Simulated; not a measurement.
# Structure of CaSeO₃

CaSeO₃, monoclinic, space group P2₁/c (No. 14), with a = 6.365 Å, b = 6.761 Å, c = 8.093 Å and β = 126.6°. The picture shows the structure after relaxing cell and atoms with PBEsol.

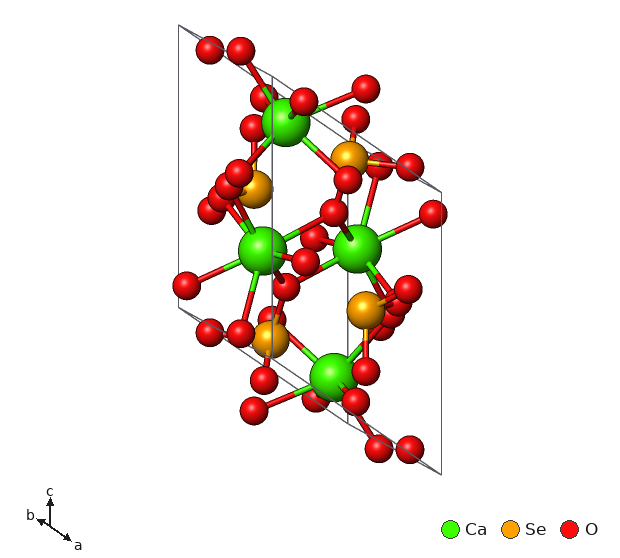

The frame is the conventional cell. Atoms beyond the cell are drawn where they complete the neighbours of those inside.

**How many O atoms surround each Ca, and how far away?** Seven O, six at 2.35–2.45 Å and one at 2.63 Å.

**How many O atoms surround each Se, and how far away?** Three O, 1.70–1.73 Å away.

The structure is taken as given: this run doesn't tell whether it is the form that the compound takes at room conditions.

Run time: 8.2 min on 2 threads of Arm Neoverse V1, shared host (cell relaxation, PBEsol, CaSeO3, 20 atoms, k-mesh 6×4×5, cutoff 420 eV).
